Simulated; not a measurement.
# C10H22O: single points with varied inputs

How do the results and run time of C10H22O respond when the settings are drawn wide?

Computed with an electronic-structure code, Gaussian basis. Level: the settings change from run to run.

**1. The molecule**

An earlier PBE0-D4/def2-SVP relaxation fixed the geometry.

SMILES `CCCCCCCCCCO`, 33 atoms, charge 0, spin multiplicity 1.

Atoms are counted from 1 here; the program's logs count them from 0.

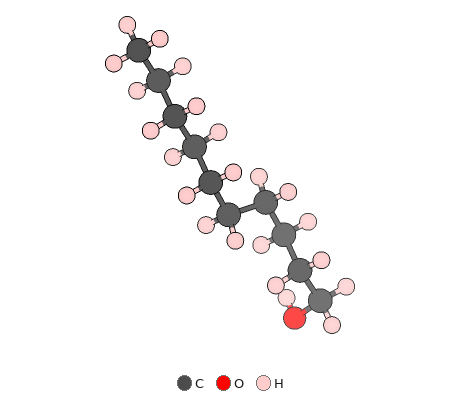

The structure; carbon dark grey, oxygen red, hydrogen pink.

As a file:

```xyz
33
charge 0, multiplicity 1
C     5.61099   -0.14243    0.37671
C     4.16273   -0.29772    0.81217
C     3.16724   -0.16924   -0.33269
C     1.71515   -0.32915    0.09407
C     0.72695   -0.20033   -1.05811
C    -0.73371   -0.43264   -0.68383
C    -1.31447    0.60834    0.26642
C    -2.77891    0.38641    0.63288
C    -3.76000    0.51422   -0.52608
C    -5.21519    0.38028   -0.10125
O    -5.52502   -0.88034    0.43361
H     5.78670    0.84335   -0.08371
H     5.88818   -0.90537   -0.36876
H     6.30487   -0.24061    1.22549
H     4.02550   -1.27847    1.30172
H     3.92452    0.45512    1.58476
H     3.29807    0.81381   -0.82167
H     3.40496   -0.91968   -1.10914
H     1.58288   -1.31513    0.57707
H     1.48819    0.41834    0.87452
H     0.83074    0.80060   -1.51627
H     1.01044   -0.91835   -1.84749
H    -0.83954   -1.43573   -0.23041
H    -1.33273   -0.45909   -1.60912
H    -0.72135    0.62790    1.19581
H    -1.20136    1.61234   -0.18322
H    -3.06235    1.10921    1.41972
H    -2.88064   -0.61772    1.08578
H    -3.62415    1.49481   -1.01640
H    -3.55110   -0.25374   -1.28920
H    -5.87050    0.51187   -0.97701
H    -5.46826    1.19584    0.60905
H    -5.04888   -0.97671    1.26459
```

**2. HSE06/6-31G**

Options: atoms shaken by 0.15 Å.

Contents of in.yaml:

```yaml
crystal:
  periodic: [false, false, false]
  atoms:
    - {symbol: C, position_ang: [5.544500, -0.104236, 0.481764]}
    - {symbol: C, position_ang: [4.158820, -0.137276, 1.016802]}
    - {symbol: C, position_ang: [3.148634, -0.288786, -0.411299]}
    - {symbol: C, position_ang: [1.509159, -0.439799, -0.012203]}
    - {symbol: C, position_ang: [0.619642, -0.272822, -1.045890]}
    - {symbol: C, position_ang: [-0.383759, -0.444194, -0.496655]}
    - {symbol: C, position_ang: [-1.404702, 0.536427, 0.440103]}
    - {symbol: C, position_ang: [-2.629810, 0.643917, 0.487992]}
    - {symbol: C, position_ang: [-3.493913, 0.677288, -0.362622]}
    - {symbol: C, position_ang: [-5.246324, 0.589488, -0.363441]}
    - {symbol: O, position_ang: [-5.527395, -0.819993, 0.363781]}
    - {symbol: H, position_ang: [5.771897, 0.996373, 0.058787]}
    - {symbol: H, position_ang: [5.794208, -0.847249, -0.145339]}
    - {symbol: H, position_ang: [6.508647, -0.240498, 1.407280]}
    - {symbol: H, position_ang: [4.248312, -1.267463, 1.326706]}
    - {symbol: H, position_ang: [4.239633, 0.159673, 1.492379]}
    - {symbol: H, position_ang: [3.101849, 0.729765, -0.845142]}
    - {symbol: H, position_ang: [3.336348, -0.864766, -1.118639]}
    - {symbol: H, position_ang: [1.549242, -1.391286, 0.490891]}
    - {symbol: H, position_ang: [1.510166, 0.654910, 1.461307]}
    - {symbol: H, position_ang: [1.024731, 0.805627, -1.651985]}
    - {symbol: H, position_ang: [1.246366, -0.944115, -1.876896]}
    - {symbol: H, position_ang: [-0.889704, -1.670116, -0.142315]}
    - {symbol: H, position_ang: [-1.246443, -0.485316, -1.697543]}
    - {symbol: H, position_ang: [-0.645208, 0.382035, 1.402354]}
    - {symbol: H, position_ang: [-1.358486, 1.482656, -0.446484]}
    - {symbol: H, position_ang: [-3.194064, 1.079376, 1.407008]}
    - {symbol: H, position_ang: [-2.832630, -0.651716, 1.082138]}
    - {symbol: H, position_ang: [-3.462341, 1.398046, -0.875002]}
    - {symbol: H, position_ang: [-3.606108, -0.248384, -0.917401]}
    - {symbol: H, position_ang: [-6.069183, 0.719412, -0.998595]}
    - {symbol: H, position_ang: [-5.304370, 0.779917, 0.853781]}
    - {symbol: H, position_ang: [-5.013215, -0.856583, 1.198787]}
basis:
  gaussian: {orbitals: 6-31G}
hamiltonian: {xc: {name: HSE06}}
scf: {omitted_lower_state_checks: [starts]}
output: {forces: true}
```

Launch:

```sh
$ dft run in.yaml --threads 4 --pin off --events-out ev --progress --plain --max-ram 6963MiB
```

Log, cut to the lines that bear on the results:

```text
Functional definition: HSE06
  name "HSE06"
  cite "Heyd, Scuseria & Ernzerhof, J. Chem. Phys. 118, 8207 (2003) doi:10.1063/1.1564060"
  cite "Krukau, Vydrov, Izmaylov & Scuseria, J. Chem. Phys. 125, 224106 (2006) doi:10.1063/1.2404663"
  cite "Heyd & Scuseria, J. Chem. Phys. 120, 7274 (2004) doi:10.1063/1.1668634"
  cite "Ernzerhof & Perdew, J. Chem. Phys. 109, 3313 (1998) doi:10.1063/1.476928"
  cite "Perdew, Burke & Ernzerhof, Phys. Rev. Lett. 77, 3865 (1996) doi:10.1103/PhysRevLett.77.3865"
  parent pbe
[...]
  # The whole range is PBE's own exchange, as in plane waves. The composition of these papers is wPBEh.
[...]
2049 factors; integrals over basis functions are off by at most 2.3e-4 eV
224 factors; integrals over basis functions are off by at most 2.3e-7 eV
[...]
mean field -12711.70457564 eV, -467.1465268519 hartree, gradient 3.3e-5 eV, S^2 0.000000; 0 other end points of the search recorded, 0 dependent functions left out
[...]
reference -12711.70461937 eV, -467.1465284591 hartree; 45, 45 occupied and 98, 98 virtual orbitals, 2049 factors
Total energy: -12711.70461937 eV, -467.1465284591 hartree
Atom 0 at     5.544500    -0.104236     0.481764 Å, force     4.005758     5.420583     3.086178 eV/Å
Atom 1 at     4.158820    -0.137276     1.016802 Å, force   -12.763815   -65.696034   -96.270937 eV/Å
Atom 2 at     3.148634    -0.288786    -0.411299 Å, force    -4.268229     9.489726    10.386169 eV/Å
[...]
Atom 17 at     3.336348    -0.864766    -1.118639 Å, force     2.817796    -6.452812    -6.005952 eV/Å
Atom 18 at     1.549242    -1.391286     0.490891 Å, force    -0.940794    -0.397677     0.600770 eV/Å
Atom 19 at     1.510166     0.654910     1.461307 Å, force    -0.405689    -2.189187    -3.214271 eV/Å
Atom 20 at     1.024731     0.805627    -1.651985 Å, force    -2.060366    -2.235763     1.616120 eV/Å
Atom 21 at     1.246366    -0.944115    -1.876896 Å, force    -2.514763     0.629525     1.033261 eV/Å
Atom 22 at    -0.889704    -1.670116    -0.142315 Å, force     2.259666     3.315897    -0.706515 eV/Å
Atom 23 at    -1.246443    -0.485316    -1.697543 Å, force     0.920048    -0.008871     2.715220 eV/Å
Atom 24 at    -0.645208     0.382035     1.402354 Å, force    -2.558174     1.895933    -1.932987 eV/Å
Atom 25 at    -1.358486     1.482656    -0.446484 Å, force     2.173786    -0.585360     2.349279 eV/Å
Atom 26 at    -3.194064     1.079376     1.407008 Å, force     2.013435     0.583597     0.069075 eV/Å
Atom 27 at    -2.832630    -0.651716     1.082138 Å, force    -0.223018     1.739108    -0.505778 eV/Å
Atom 28 at    -3.462341     1.398046    -0.875002 Å, force     1.052708    10.727794    -8.871031 eV/Å
Atom 29 at    -3.606108    -0.248384    -0.917401 Å, force     1.405604    -0.003412    -1.540945 eV/Å
Atom 30 at    -6.069183     0.719412    -0.998595 Å, force    -0.428028     0.682751    -1.432927 eV/Å
Atom 31 at    -5.304370     0.779917     0.853781 Å, force    -1.127603     3.202912    -3.179700 eV/Å
Atom 32 at    -5.013215    -0.856583     1.198787 Å, force     0.123029    -0.006117    -0.346269 eV/Å
Dipole moment:     0.327239     0.198216    -0.147971 e Å
Checks for a lower state left out: starts
```

Wall time 5 s (4 threads of Arm Neoverse V2, shared host); peak memory 0.57 GiB.

Largest force 117.248 eV/Å, dipole 1.97 D.

**3. r2SCANh/6-31G***

This run has density fitting with cc-pVTZ-jkfit, relativity set to none, high accuracy.

Contents of in.yaml:

```yaml
crystal:
  periodic: [false, false, false]
  atoms:
    - {symbol: C, position_ang: [5.610992, -0.142433, 0.376705]}
    - {symbol: C, position_ang: [4.162729, -0.297724, 0.812173]}
    - {symbol: C, position_ang: [3.167236, -0.169241, -0.332685]}
    - {symbol: C, position_ang: [1.715154, -0.329146, 0.094068]}
    - {symbol: C, position_ang: [0.726946, -0.200327, -1.058112]}
    - {symbol: C, position_ang: [-0.733706, -0.432637, -0.683831]}
    - {symbol: C, position_ang: [-1.314470, 0.608337, 0.266422]}
    - {symbol: C, position_ang: [-2.778907, 0.386406, 0.632880]}
    - {symbol: C, position_ang: [-3.759998, 0.514223, -0.526083]}
    - {symbol: C, position_ang: [-5.215191, 0.380285, -0.101250]}
    - {symbol: O, position_ang: [-5.525019, -0.880340, 0.433612]}
    - {symbol: H, position_ang: [5.786697, 0.843355, -0.083711]}
    - {symbol: H, position_ang: [5.888181, -0.905373, -0.368763]}
    - {symbol: H, position_ang: [6.304871, -0.240606, 1.225489]}
    - {symbol: H, position_ang: [4.025503, -1.278472, 1.301724]}
    - {symbol: H, position_ang: [3.924518, 0.455116, 1.584765]}
    - {symbol: H, position_ang: [3.298073, 0.813810, -0.821670]}
    - {symbol: H, position_ang: [3.404960, -0.919676, -1.109138]}
    - {symbol: H, position_ang: [1.582877, -1.315132, 0.577066]}
    - {symbol: H, position_ang: [1.488193, 0.418344, 0.874517]}
    - {symbol: H, position_ang: [0.830745, 0.800600, -1.516273]}
    - {symbol: H, position_ang: [1.010442, -0.918352, -1.847494]}
    - {symbol: H, position_ang: [-0.839535, -1.435730, -0.230406]}
    - {symbol: H, position_ang: [-1.332734, -0.459087, -1.609119]}
    - {symbol: H, position_ang: [-0.721345, 0.627899, 1.195806]}
    - {symbol: H, position_ang: [-1.201357, 1.612338, -0.183218]}
    - {symbol: H, position_ang: [-3.062345, 1.109206, 1.419725]}
    - {symbol: H, position_ang: [-2.880639, -0.617723, 1.085782]}
    - {symbol: H, position_ang: [-3.624153, 1.494812, -1.016401]}
    - {symbol: H, position_ang: [-3.551104, -0.253737, -1.289204]}
    - {symbol: H, position_ang: [-5.870500, 0.511875, -0.977011]}
    - {symbol: H, position_ang: [-5.468255, 1.195843, 0.609047]}
    - {symbol: H, position_ang: [-5.048880, -0.976711, 1.264590]}
basis:
  gaussian: {orbitals: "6-31G*", fitting: {mean_field: cc-pVTZ-jkfit}}
hamiltonian: {xc: {name: r2SCANh}, pseudopotentials: {relativity: none}}
accuracy: high
scf: {omitted_lower_state_checks: [starts]}
```

Same command.

Log, cut to the lines that bear on the results:

```text
Functional definition: r2SCANh
  name "r2SCANh"
  cite "Bursch, Neugebauer, Ehlert & Grimme, J. Chem. Phys. 156, 134105 (2022) doi:10.1063/5.0086040"
  cite "Furness, Kaplan, Ning, Perdew & Sun, J. Phys. Chem. Lett. 11, 8208 (2020) doi:10.1021/acs.jpclett.0c02405"
  cite "Furness, Kaplan, Ning, Perdew & Sun, J. Phys. Chem. Lett. 11, 9248 (2020) doi:10.1021/acs.jpclett.0c03077"
  parent r2scan
[...]
1529 factors; integrals over basis functions are off by at most 1.1e-1 eV
[...]
mean field -12767.95431552 eV, -469.2136666653 hartree, gradient 2.6e-8 eV, S^2 0.000000; 0 other end points of the search recorded, 0 dependent functions left out
reference -12767.95431640 eV, -469.2136666973 hartree; 45, 45 occupied and 164, 164 virtual orbitals, 1529 factors
Total energy: -12767.95431640 eV, -469.2136666973 hartree
Checks for a lower state left out: starts
```

It took 16 s on 4 threads of Arm Neoverse V2, shared host; peak memory 0.91 GiB.

**4. PBE0-DH/6-31G**

Set apart from the defaults: a point charge of -1.00 e beside it.

in.yaml, as its differences from that of step 3:

```diff
@@ -37,5 +37,4 @@
 basis:
-  gaussian: {orbitals: "6-31G*", fitting: {mean_field: cc-pVTZ-jkfit}}
-hamiltonian: {xc: {name: r2SCANh}, pseudopotentials: {relativity: none}}
-accuracy: high
-scf: {omitted_lower_state_checks: [starts]}
+  gaussian: {orbitals: 6-31G, point_charges: [{charge: -1.00, position_ang: [9.150, -0.958, 0.205]}]}
+hamiltonian: {xc: {name: PBE0-DH}}
+output: {forces: true}
```

The command is unchanged.

Log, cut to the lines that bear on the results:

```text
Functional definition: PBE0-DH
  name "PBE0-DH"
  cite "Brémond & Adamo, J. Chem. Phys. 135, 024106 (2011) doi:10.1063/1.3604569"
  cite "Perdew, Burke & Ernzerhof, Phys. Rev. Lett. 77, 3865 (1996) doi:10.1103/PhysRevLett.77.3865"
[...]
2049 factors; integrals over basis functions are off by at most 2.4e-4 eV
[...]
mean field -12750.19798781 eV, -468.5611336574 hartree, gradient 5.7e-6 eV, S^2 0.000000; 0 other end points of the search recorded, 0 dependent functions left out
11 core orbitals not correlated: weight in the atoms' cores, before any rotation towards them, 1.000 or more for the frozen orbitals, at most 0.000 for the correlated occupied ones
reference -12750.19800684 eV, -468.5611343569 hartree; 34, 34 occupied and 98, 98 virtual orbitals, 2049 factors
second order -35.25720767 eV of doubles, -0.00000000 eV of singles
[...]
Atom 23 at    -1.332734    -0.459087    -1.609119 Å, force     0.112660     0.029961     0.189569 eV/Å
Atom 24 at    -0.721345     0.627899     1.195806 Å, force    -0.137036    -0.026778    -0.238068 eV/Å
Atom 25 at    -1.201357     1.612338    -0.183218 Å, force    -0.039779    -0.238477     0.086624 eV/Å
Atom 26 at    -3.062345     1.109206     1.419725 Å, force     0.054728    -0.136388    -0.178136 eV/Å
Atom 27 at    -2.880639    -0.617723     1.085782 Å, force     0.062385     0.218687    -0.116874 eV/Å
Atom 28 at    -3.624153     1.494812    -1.016401 Å, force    -0.037106    -0.238626     0.135179 eV/Å
Atom 29 at    -3.551104    -0.253737    -1.289204 Å, force    -0.055788     0.204373     0.219738 eV/Å
Atom 30 at    -5.870500     0.511875    -0.977011 Å, force     0.216676    -0.092969     0.323241 eV/Å
Atom 31 at    -5.468255     1.195843     0.609047 Å, force     0.085108    -0.277967    -0.178206 eV/Å
Atom 32 at    -5.048880    -0.976711     1.264590 Å, force     0.047878    -0.371182     0.317936 eV/Å
Dipole moment:     0.708361     0.223951     0.164841 e Å
```

It took 12 s on 4 threads of Arm Neoverse V2, shared host; peak memory 0.68 GiB.

Largest force 1.837 eV/Å, dipole 3.66 D.

**5. wPBEh/6-31G**

This run has atoms shaken by 0.15 Å.

Contents of in.yaml:

```yaml
crystal:
  periodic: [false, false, false]
  atoms:
    - {symbol: C, position_ang: [5.424525, -0.177552, 0.396330]}
    - {symbol: C, position_ang: [4.026171, -0.486583, 0.955680]}
    - {symbol: C, position_ang: [3.207987, -0.542028, -0.149461]}
    - {symbol: C, position_ang: [1.731557, -0.305695, 0.011789]}
    - {symbol: C, position_ang: [0.513559, -0.325185, -0.958210]}
    - {symbol: C, position_ang: [-0.672258, -0.392666, -0.322494]}
    - {symbol: C, position_ang: [-1.223976, 0.506982, 0.223490]}
    - {symbol: C, position_ang: [-2.620757, 0.042400, 0.669174]}
    - {symbol: C, position_ang: [-3.682784, 0.506857, -0.582566]}
    - {symbol: C, position_ang: [-5.148050, 0.438950, 0.035986]}
    - {symbol: O, position_ang: [-5.680249, -0.674122, 0.090925]}
    - {symbol: H, position_ang: [5.747764, 0.613345, -0.159896]}
    - {symbol: H, position_ang: [5.756152, -0.759461, -0.530472]}
    - {symbol: H, position_ang: [6.205557, -0.146937, 1.443577]}
    - {symbol: H, position_ang: [4.001239, -1.488819, 1.305721]}
    - {symbol: H, position_ang: [3.931626, 0.635579, 1.493357]}
    - {symbol: H, position_ang: [3.218280, 0.676255, -1.073926]}
    - {symbol: H, position_ang: [3.222547, -0.908177, -1.165896]}
    - {symbol: H, position_ang: [1.691468, -1.455844, 0.709589]}
    - {symbol: H, position_ang: [1.489279, 0.522500, 0.702054]}
    - {symbol: H, position_ang: [1.077003, 0.814109, -1.777381]}
    - {symbol: H, position_ang: [0.932846, -0.656298, -2.118067]}
    - {symbol: H, position_ang: [-0.653422, -1.465217, -0.418300]}
    - {symbol: H, position_ang: [-1.566042, -0.371772, -1.536983]}
    - {symbol: H, position_ang: [-0.722572, 0.695752, 1.252554]}
    - {symbol: H, position_ang: [-1.487615, 1.800269, -0.429331]}
    - {symbol: H, position_ang: [-2.954775, 1.227212, 1.440124]}
    - {symbol: H, position_ang: [-2.677621, -0.909158, 0.758017]}
    - {symbol: H, position_ang: [-3.570807, 1.448862, -1.200295]}
    - {symbol: H, position_ang: [-3.400466, -0.301376, -1.355721]}
    - {symbol: H, position_ang: [-5.719134, 0.507848, -1.091461]}
    - {symbol: H, position_ang: [-5.325298, 1.400271, 0.785436]}
    - {symbol: H, position_ang: [-5.055684, -1.063585, 1.374399]}
basis:
  gaussian: {orbitals: 6-31G}
hamiltonian: {xc: {name: wPBEh}}
scf: {omitted_lower_state_checks: [starts]}
output: {forces: true}
```

Launched as before.

Log:

```text
Functional definition: wPBEh
  name "wPBEh"
  cite "Heyd, Scuseria & Ernzerhof, J. Chem. Phys. 118, 8207 (2003) doi:10.1063/1.1564060"
  cite "Krukau, Vydrov, Izmaylov & Scuseria, J. Chem. Phys. 125, 224106 (2006) doi:10.1063/1.2404663"
  cite "Heyd & Scuseria, J. Chem. Phys. 120, 7274 (2004) doi:10.1063/1.1668634"
  cite "Ernzerhof & Perdew, J. Chem. Phys. 109, 3313 (1998) doi:10.1063/1.476928"
  cite "Perdew, Burke & Ernzerhof, Phys. Rev. Lett. 77, 3865 (1996) doi:10.1103/PhysRevLett.77.3865"
  parent pbe
  parameter a = 0.25
  parameter omega = 0.11/bohr
  exchange = wpbe_x - a*pbe_x_sr(omega) + a*exact_x_sr(omega)
  correlation = pbe_c
these checks for a lower state are left out or cut short: starts
2049 factors; integrals over basis functions are off by at most 2.1e-4 eV
230 factors; integrals over basis functions are off by at most 2.6e-7 eV
mean field evaluation 1: about -12712.0979 eV, gradient 8.9e1 eV
mean field evaluation 2: about -12671.3481 eV, gradient 1.5e2 eV
mean field evaluation 4: about -12733.0154 eV, gradient 1.2e1 eV
mean field evaluation 8: about -12734.0601 eV, gradient 1.6e0 eV
mean field evaluation 16: about -12734.0684 eV, gradient 1.2e-3 eV
mean field -12734.06842182 eV, -467.9683830402 hartree, gradient 3.2e-5 eV, S^2 0.000000; 0 other end points of the search recorded, 0 dependent functions left out
the calculation of the forces begins
reference -12734.06846620 eV, -467.9683846711 hartree; 45, 45 occupied and 98, 98 virtual orbitals, 2049 factors
Total energy: -12734.06846620 eV, -467.9683846711 hartree
Atom 0 at     5.424525    -0.177552     0.396330 Å, force     3.747993    -3.529777     3.177223 eV/Å
Atom 1 at     4.026171    -0.486583     0.955680 Å, force     4.271668     5.020847     0.177034 eV/Å
Atom 2 at     3.207987    -0.542028    -0.149461 Å, force    -6.437018     6.541826    -9.019128 eV/Å
Atom 3 at     1.731557    -0.305695     0.011789 Å, force    -1.850721    -4.481287     4.022643 eV/Å
Atom 4 at     0.513559    -0.325185    -0.958210 Å, force    13.751589     3.721204    -8.259156 eV/Å
Atom 5 at    -0.672258    -0.392666    -0.322494 Å, force     3.234999   -14.262311   -16.632286 eV/Å
Atom 6 at    -1.223976     0.506982     0.223490 Å, force   -10.456642    16.846273    13.155650 eV/Å
Atom 7 at    -2.620757     0.042400     0.669174 Å, force    -2.187389    14.727970    -2.443118 eV/Å
Atom 8 at    -3.682784     0.506857    -0.582566 Å, force     1.071788    -2.343082     1.242889 eV/Å
Atom 9 at    -5.148050     0.438950     0.035986 Å, force     2.802304    10.037262    -7.422387 eV/Å
Atom 10 at    -5.680249    -0.674122     0.090925 Å, force    -1.173607    -9.908406     8.435517 eV/Å
Atom 11 at     5.747764     0.613345    -0.159896 Å, force    -0.791936     4.514821    -0.456398 eV/Å
Atom 12 at     5.756152    -0.759461    -0.530472 Å, force    -0.148204    -1.650797     1.909843 eV/Å
Atom 13 at     6.205557    -0.146937     1.443577 Å, force    -1.701686    -0.716760    -3.537245 eV/Å
Atom 14 at     4.001239    -1.488819     1.305721 Å, force     0.246199    -0.539764     2.289515 eV/Å
Atom 15 at     3.931626     0.635579     1.493357 Å, force    -0.870883    -3.804613     0.010612 eV/Å
Atom 16 at     3.218280     0.676255    -1.073926 Å, force     1.005169    -1.438246     2.149464 eV/Å
Atom 17 at     3.222547    -0.908177    -1.165896 Å, force     1.601048    -2.451300     0.278525 eV/Å
Atom 18 at     1.691468    -1.455844     0.709589 Å, force    -1.310781     2.732267    -0.970528 eV/Å
Atom 19 at     1.489279     0.522500     0.702054 Å, force     0.485983    -0.485850     0.315384 eV/Å
Atom 20 at     1.077003     0.814109    -1.777381 Å, force    -2.032840    -0.871260     2.482005 eV/Å
Atom 21 at     0.932846    -0.656298    -2.118067 Å, force    -2.211275    -1.255920     3.448809 eV/Å
Atom 22 at    -0.653422    -1.465217    -0.418300 Å, force    -1.752271    -1.316203     2.417859 eV/Å
Atom 23 at    -1.566042    -0.371772    -1.536983 Å, force     2.007298    -0.751911     1.983651 eV/Å
Atom 24 at    -0.722572     0.695752     1.252554 Å, force    -0.232863     0.898721    -1.187182 eV/Å
Atom 25 at    -1.487615     1.800269    -0.429331 Å, force     1.570688    -3.879798     2.054181 eV/Å
Atom 26 at    -2.954775     1.227212     1.440124 Å, force     0.557504    -4.598431    -0.965954 eV/Å
Atom 27 at    -2.677621    -0.909158     0.758017 Å, force    -0.923481    -6.641712     2.086428 eV/Å
Atom 28 at    -3.570807     1.448862    -1.200295 Å, force     0.504832    -0.368275     1.625932 eV/Å
Atom 29 at    -3.400466    -0.301376    -1.355721 Å, force    -1.617944     0.728494     0.806246 eV/Å
Atom 30 at    -5.719134     0.507848    -1.091461 Å, force     0.718087     2.336355     1.661633 eV/Å
Atom 31 at    -5.325298     1.400271     0.785436 Å, force     0.156928    -2.548366    -1.557599 eV/Å
Atom 32 at    -5.055684    -1.063585     1.374399 Å, force    -2.034537    -0.261968    -3.280065 eV/Å
Dipole moment:     0.259086     0.016785     0.090655 e Å
Checks for a lower state left out: starts
```

It took 5.5 s on 4 threads of Arm Neoverse V2, shared host; peak memory 0.58 GiB.

Largest force 23.795 eV/Å, dipole 1.32 D.

**6. All runs side by side**

```
         level  charge  multiplicity               geometry  functions  energy (eV)   time
   HSE06/6-31G       0             1                 shaken        143   -12711.705    5 s
r2SCANh/6-31G*       0             1                relaxed        209   -12767.954   16 s
 PBE0-DH/6-31G       0             1  relaxed, point charge        143   -12754.605   12 s
   wPBEh/6-31G       0             1                 shaken        143   -12734.068  5.5 s
```

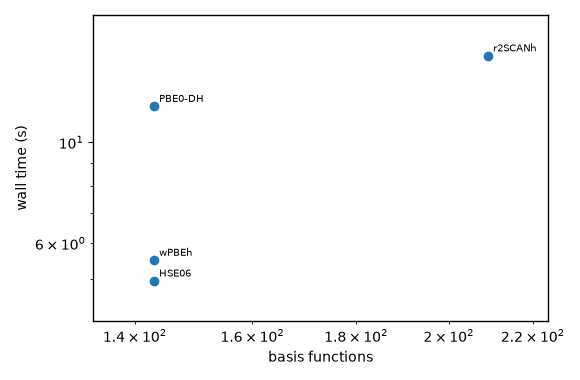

Wall time against the number of basis functions (shared host).

**7. Results**

| quantity | value |
| --- | --- |
| runs | 4 |
| quickest | HSE06/6-31G, 5 s |
| slowest | r2SCANh/6-31G*, 16 s |

What this shows: The runs differ in state or geometry as well as level, so their energies can't be set against each other. r2SCANh/6-31G* took 3 times as long as HSE06/6-31G. The jobs differ in tasks and options as well as level.
